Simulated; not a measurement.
## TiAl: single-point calculation

System: TiAl (interface cell, 16 atoms in the cell).
Method: DFT PBE, scalar-relativistic, plane waves, PAW, no spin polarisation.

The structure derives from an entry of the Crystallography Open Database. It belongs to a series of runs on one base structure; here: antiphase boundary on (1 1 0), species swapped, relaxed, on a denser mesh. Figures and captions count atoms from 1; the log counts them from 0 in places.

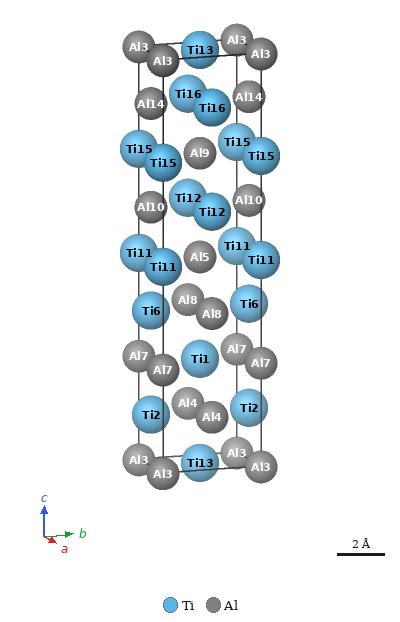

The input geometry (spheres-only view of the cell of the calculation, seen slightly off an axis; atoms are numbered from 1 in the order of the input).

Input
```yaml
crystal:
  lattice:
    - [3.1863036829, 0.0, 0.0]
    - [0.0, 4.5061138822, 0.0]
    - [0.0, 0.0, 18.302199071]
  atoms:
    - { symbol: Ti, position: [0.5, 0.5, 0.2509185445] }
    - { symbol: Ti, position: [0.5, 1.0, 0.1240814555] }
    - { symbol: Al, position: [0.0, 0.0, -0.0024052654] }
    - { symbol: Al, position: [0.0, 0.5, 0.1262518484] }
    - { symbol: Al, position: [0.5, 0.5, 0.4975947346] }
    - { symbol: Ti, position: [0.5, 1.0, 0.3761330612] }
    - { symbol: Al, position: [0.0, 1.0, 0.2487481516] }
    - { symbol: Al, position: [0.0, 0.5, 0.3774052654] }
    - { symbol: Al, position: [0.5, 0.5, 0.7487481516] }
    - { symbol: Al, position: [0.5, 1.0, 0.6262518484] }
    - { symbol: Ti, position: [0.0, 1.0, 0.4988669388] }
    - { symbol: Ti, position: [0.0, 0.5, 0.6240814555] }
    - { symbol: Ti, position: [0.5, 0.5, 0.9988669388] }
    - { symbol: Al, position: [0.5, 1.0, 0.8774052654] }
    - { symbol: Ti, position: [0.0, 0.0, 0.7509185445] }
    - { symbol: Ti, position: [0.0, 0.5, 0.8761330612] }
basis:
  ecutwfc: 420
kpoints:
  mp_grid: { grid: [16, 12, 4] }
hamiltonian:
  xc: pbe
scf:
  occupations: { method: gaussian, width: 0.1 }
output:
  forces: true
  stress: true
  eigenvalues: true
  write_density: true
  write_potential: true
  elf: true
  volumetric_format: npy
```

Launch command:
```bash
dft run input.yaml --threads 2 --pin off --max-ram 5120MiB --backend cpu --events-out ev --progress --plain --runs-dir out
```

Log
```
Engine: dft, x86_64-unknown-linux-gnu
Pseudopotentials: kind: paw
Pseudopotential: Ti, paw, valence charge 12, recommended cutoff 420 eV (normal), Ti.paw
Pseudopotential: Al, paw, valence charge 3, recommended cutoff 420 eV (normal), Al.paw
Functional definition: PBE
  parameter kappa = 0.804
  parameter beta = 0.06672455060314922
  exchange = pbe_x(kappa = kappa, mu = beta*pi^2/3)
  correlation = pbe_c(beta = beta)
Crystal: 16 atoms, lattice volume = 262.780 Å³
Basis set: ecut = 420 eV, 5137 PW (Γ), exchange–correlation on 48×64×250 points (8 copies of the dense FFT grid, shifted against one another)
Bands: 76, of which v1, the nominal top of the filled ones, is band 60 counted from 1 (59 counted from 0)
Symmetry: 16 space group operations
Space group: Imma (ITA 74), of the structure as read, at distance tolerance 6.4e-5 Å
k-points: 189 of 768
Non-local potential: Ti, projectors of the file, l = 0: 3, l = 1: 2, l = 2: 3, l = 3: 1
Non-local potential: Al, projectors of the file, l = 0: 2, l = 1: 2, l = 2: 1
PAW form: soft (Blöchl's): semilocal exchange-correlation on the pseudo side does not see the compensation charge
PAW one-centre angular grid: Ti, 590 points (default); XC on 64 Gauss nodes
PAW one-centre angular grid: Al, 110 points (default); XC on 64 Gauss nodes
Initial density: superposition of atomic densities (neutral atoms: chi_scale 0, normalization atom), corrected by the library's trained network
Initial wavefunctions: pseudopotential atomic-orbital guess
Functional: x = pbe(κ = 0.804, μ = 0.2195149727645171), c = pbe(β = 0.06672455060314922)
SCF iter   1: F=—  HF=-24302.386840 eV  |F-HF|=—  |Δ(HF+E_count)|=         —  Δρ=4.94e-3  dr2=1.21e-1  ethr=1.77e-3  ⟨swp⟩=5.7  Hψ=57595  notcnv=0
preconditioner: auto → Kerker (q_TF=auto, 2.394 Å⁻¹)  [metal: Δε(μ)=0.002 eV  Ē_g=3.721 eV  σ=0.100 eV  W_gap=0.01  n_scr=48 (ndim 8)  ℏωp=17.1 eV  f_vac=0.000  D(μ)=12.86/eV (n_scr^D=130)]
SCF iter   2: F=—  HF=-24302.371877 eV  |F-HF|=—  |Δ(HF+E_count)|=   1.50e-2  Δρ=2.53e-3  dr2=4.61e-2  ethr=1.01e-4  ⟨swp⟩=2.0  Hψ=18158  notcnv=0  defer=6
SCF iter   3: F=—  HF=-24302.364496 eV  |F-HF|=—  |Δ(HF+E_count)|=   7.38e-3  Δρ=9.06e-4  dr2=7.07e-3  ethr=3.84e-5  ⟨swp⟩=2.0  Hψ=17236  notcnv=0  defer=6
SCF iter   4: F=—  HF=-24302.363396 eV  |F-HF|=—  |Δ(HF+E_count)|=   1.10e-3  Δρ=2.39e-4  dr2=6.38e-4  ethr=5.89e-6  ⟨swp⟩=2.0  Hψ=17779  notcnv=0  defer=6
SCF iter   5: F=—  HF=-24302.363336 eV  |F-HF|=—  |Δ(HF+E_count)|=   6.02e-5  Δρ=5.32e-5  dr2=7.84e-6  ethr=5.31e-7  ⟨swp⟩=2.0  Hψ=15459  notcnv=0  defer=6
SCF iter   6: F=—  HF=-24302.363297 eV  |F-HF|=—  |Δ(HF+E_count)|=   3.83e-5  Δρ=1.68e-5  dr2=6.38e-7  ethr=6.54e-9  ⟨swp⟩=2.0  Hψ=19639  notcnv=0  defer=70
SCF iter   7: F=-24302.363297 eV  HF=-24302.363297 eV  |F-HF|=1.64e-8  |Δ(HF+E_count)|=   5.14e-8  Δρ=3.30e-6  dr2=2.41e-8  ethr=8.33e-11  ⟨swp⟩=13.2  Hψ=87049  notcnv=0
SCF 1 converged in 7 iterations: F = -24302.363297 eV  dr2 = 2.41e-8
  greatest PAW one-centre occupation: 0.999 electrons in one spin orbital (limit 2), on the Ti atom at site 15 (counted from 0), in its partial waves of l = 0
```

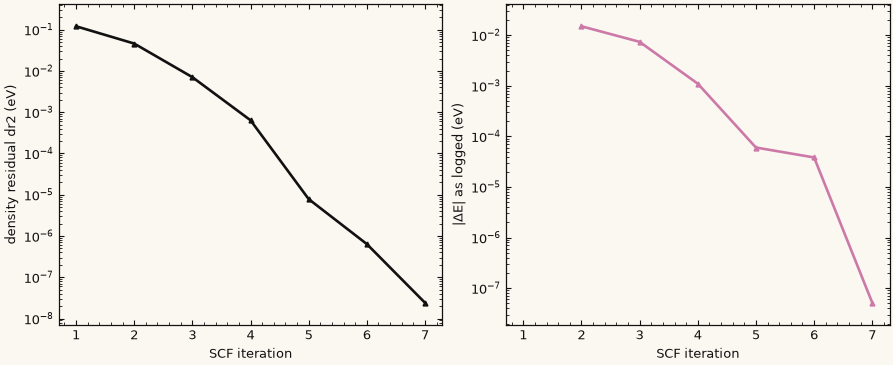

Convergence of the self-consistent field: density residual dr2 and size of the energy change against the SCF iteration. The residual falls at every step.

```
SCF converged after 7 iterations
Free energy (F): -24302.363297 eV
Harris-Foulkes:  -24302.363297 eV  (|F-HF|=1.64e-8)
Internal energy: -24302.297023 eV  (E = F + TS)
E sigma→0 (E₀):  -24302.330160 eV
Entropy (-TS):   -0.066274 eV (-4.142 meV/atom)
Fermi energy:    11.014787 eV
--- Per-component energies (eV) ---
  E_band       = -1340.144306
  E_kinetic    = 2364.420641
  E_local      = -8437.004570  (includes V_loc(G=0)·N_el)
  E_nonlocal   = 151.907347
  E_hartree    = 3595.299312
  E_xc         = -1099.874084
  E_vxc        = -1210.128252  (∫ρ·V_xc dr)
  E_paw        = -12122.827370  (= ΣΔE_a)
  E_vpaw       = -1399.929077  (= ΣTr[D̂ρ^β])
  E_aug_tail   = 0.000982  (compensation charges beyond the density's cutoff)
  E_ewald      = -8754.219282
  E_smearing   = -0.066274  (= −TS)
  E_closure    = 0.000000  (closes the sum)
  Σ components = -24302.363297   (vs F -24302.363297, Δ=0.00e0)
--- Forces (eV/Å), atoms counted from 1 ---
  atom   1  Ti     0.00000000     0.00000000    -0.00142204
  atom   2  Ti     0.00000000     0.00000000     0.00142204
  atom   3  Al     0.00000000    -0.00000000    -0.00616649
  atom   4  Al     0.00000000    -0.00000000     0.00350032
  atom   5  Al     0.00000000    -0.00000000    -0.00616649
  atom   6  Ti     0.00000000    -0.00000000    -0.00566354
  atom   7  Al     0.00000000    -0.00000000    -0.00350032
  atom   8  Al    -0.00000000     0.00000000     0.00616649
  atom   9  Al     0.00000000    -0.00000000    -0.00350032
  atom  10  Al     0.00000000    -0.00000000     0.00350032
  atom  11  Ti     0.00000000     0.00000000     0.00566354
  atom  12  Ti     0.00000000     0.00000000     0.00142204
  atom  13  Ti     0.00000000     0.00000000     0.00566354
  atom  14  Al    -0.00000000     0.00000000     0.00616649
  atom  15  Ti     0.00000000     0.00000000    -0.00142204
  atom  16  Ti     0.00000000    -0.00000000    -0.00566354
  max |Σ_I F_I| component: 1.73e-18 eV/Å
--- Stress (GPa, compression-positive) ---
       -1.582134       0.000000       0.000000
        0.000000      -1.835569       0.000000
        0.000000       0.000000      -0.043222
  P = ⅓ Tr σ = -1.1536 GPa (-11.536 kbar)
--- Band table (eV; the first three rows and the last of 189) ---
  k-point 0: bands = ["-45.8484", "-45.8477", "-45.8371", "-45.8361", "-45.8069", "-45.8065", "-45.7335", "-45.7334", "-22.2373", "-22.2337", "-22.1835", "-22.1784", "-22.1503", "-22.1384", "-22.1352", "-22.1232", "-22.0880", "-22.0876", "-22.0748", "-22.0734", "-22.0588", "-22.0576", "-22.0475", "-22.0453", "-22.0288", "-22.0278", "-22.0245", "-22.0203", "-21.8871", "-21.8870", "-21.8739", "-21.8721", "1.9085", "2.3178", "2.4212", "3.4802", "3.8522", "5.1639", "5.7292", "6.5533", "8.2968", "8.4627", "9.1235", "9.1578", "9.1930", "9.2543", "9.2602", "9.3723", "9.4279", "9.4747", "9.4910", "9.6214", "9.6613", "9.6952", "9.7636", "9.7965", "9.9382", "10.2895", "10.6044", "11.4322", "11.4547", "11.4556", "11.5603", "11.8256", "11.8962", "11.9292", "11.9679", "11.9685", "12.1343", "12.2672", "12.2955", "12.3548", "12.4547", "12.5462", "12.6207", "12.6377"]
  k-point 1: bands = ["-45.8483", "-45.8478", "-45.8369", "-45.8363", "-45.8068", "-45.8066", "-45.7334", "-45.7334", "-22.2368", "-22.2342", "-22.1829", "-22.1793", "-22.1484", "-22.1378", "-22.1364", "-22.1258", "-22.0857", "-22.0851", "-22.0764", "-22.0752", "-22.0587", "-22.0578", "-22.0472", "-22.0456", "-22.0286", "-22.0280", "-22.0238", "-22.0208", "-21.8871", "-21.8870", "-21.8737", "-21.8724", "1.9375", "2.1651", "2.6251", "3.2422", "4.1188", "4.9261", "5.9356", "6.4665", "8.3699", "8.4994", "9.0096", "9.0480", "9.1271", "9.1505", "9.2747", "9.3489", "9.5008", "9.5961", "9.6000", "9.6331", "9.6849", "9.7132", "9.7574", "9.8006", "9.9634", "10.2280", "10.6712", "11.1764", "11.4354", "11.4513", "11.7966", "11.8348", "11.8997", "11.9073", "11.9226", "12.0429", "12.1032", "12.2214", "12.2932", "12.4243", "12.4292", "12.5520", "12.6004", "12.6043"]
  k-point 2: bands = ["-45.8481", "-45.8481", "-45.8366", "-45.8366", "-45.8067", "-45.8067", "-45.7334", "-45.7334", "-22.2355", "-22.2355", "-22.1812", "-22.1812", "-22.1434", "-22.1434", "-22.1313", "-22.1313", "-22.0807", "-22.0807", "-22.0799", "-22.0799", "-22.0583", "-22.0583", "-22.0464", "-22.0464", "-22.0283", "-22.0283", "-22.0223", "-22.0223", "-21.8870", "-21.8870", "-21.8730", "-21.8730", "2.0239", "2.0239", "2.9171", "2.9171", "4.5244", "4.5244", "6.2383", "6.2383", "8.5095", "8.5095", "8.8802", "8.8802", "9.1373", "9.1373", "9.3088", "9.3088", "9.5489", "9.5489", "9.6662", "9.6662", "9.7394", "9.7394", "9.7955", "9.7955", "10.0800", "10.0800", "10.8736", "10.8736", "11.4432", "11.4432", "11.8624", "11.8624", "11.9097", "11.9097", "11.9962", "11.9962", "12.1287", "12.1287", "12.3567", "12.3567", "12.5216", "12.5216", "12.5727", "12.5727"]
  k-point 188: bands = ["-45.8277", "-45.8277", "-45.8277", "-45.8277", "-45.7571", "-45.7571", "-45.7571", "-45.7571", "-22.2322", "-22.2322", "-22.2322", "-22.2322", "-22.2072", "-22.2072", "-22.2072", "-22.2072", "-22.1549", "-22.1549", "-22.1549", "-22.1549", "-22.0939", "-22.0939", "-22.0939", "-22.0939", "-22.0254", "-22.0254", "-22.0254", "-22.0254", "-21.9172", "-21.9172", "-21.9172", "-21.9172", "6.0919", "6.0919", "6.0919", "6.0919", "6.1462", "6.1462", "6.1462", "6.1462", "7.9873", "7.9873", "7.9873", "7.9873", "8.5829", "8.5829", "8.5829", "8.5829", "9.1875", "9.1875", "9.1875", "9.1875", "9.5193", "9.5193", "9.5193", "9.5193", "10.1882", "10.1882", "10.1882", "10.1882", "10.8392", "10.8392", "10.8392", "10.8392", "11.5796", "11.5796", "11.5796", "11.5796", "11.7938", "11.7938", "11.7938", "11.7938", "11.9741", "11.9741", "11.9741", "11.9741"]
```

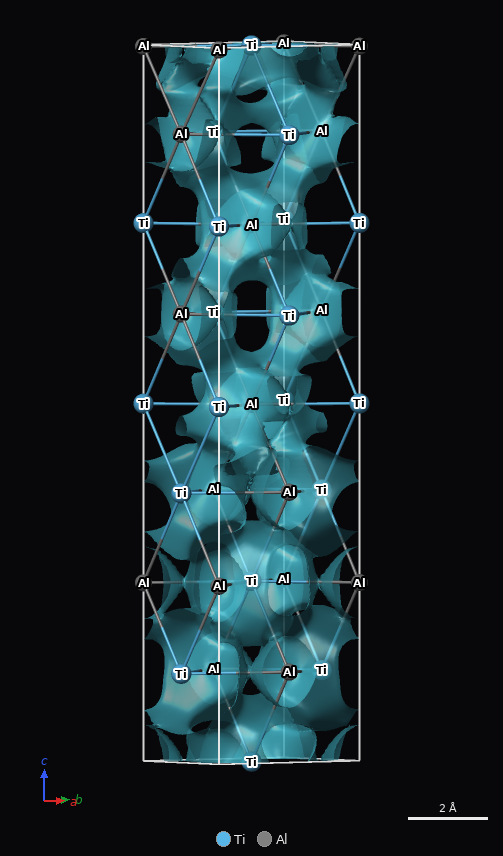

Isosurface of the ELF at 0.55 (cyan), seen at an oblique angle. Core shells and regions of very low density are left out. Sticks mark near contacts. The outline is the calculation cell. Along the contacts the grid gives the following. Al–Al (2.72 Å): the ELF is about 0.55 at the midpoint, which marks metallic bonding. Ti–Ti (2.75 Å): the ELF is about 0.20 at the midpoint; no localised pair between them. The fields are those of the smooth PAW valence density.

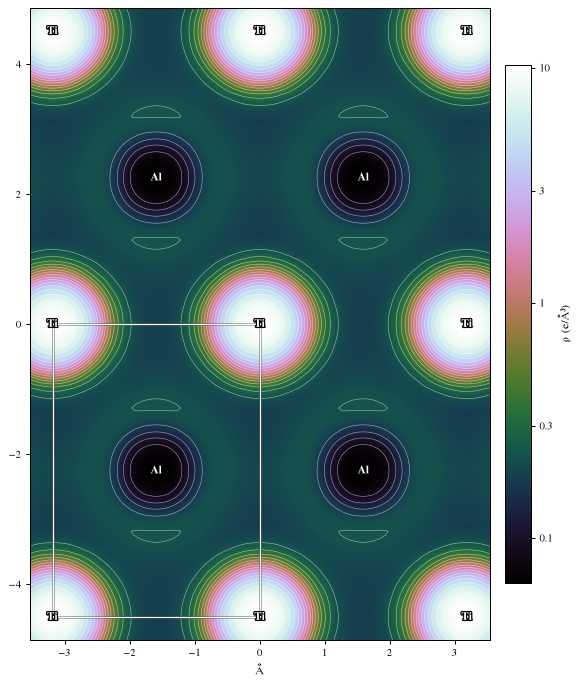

Valence pseudo-density on the (001) plane of the calculation cell. Atoms in the plane: Ti and Al. Ti–Al (2.76 Å): the density is about 0.2 e/Å³ at the midpoint. Away from the nuclei the density in this plane falls to 0.18 e/Å³ at its lowest.

Summary

| quantity | value |
| --- | --- |
| outcome | converged |
| electrons treated | 120 |
| free energy | −24302.3633 eV |
| Fermi energy | 11.015 eV |
| gap on the k-point mesh | none (metallic) |
| largest force (length of the vector) | 0.006 eV/Å |
| hardware | 2 threads of Intel Xeon (Granite Rapids), 32 GiB of memory available, shared host |
| wall time | 63 s (CPU time 2.1 min) |
| peak memory | 2.3 GiB |
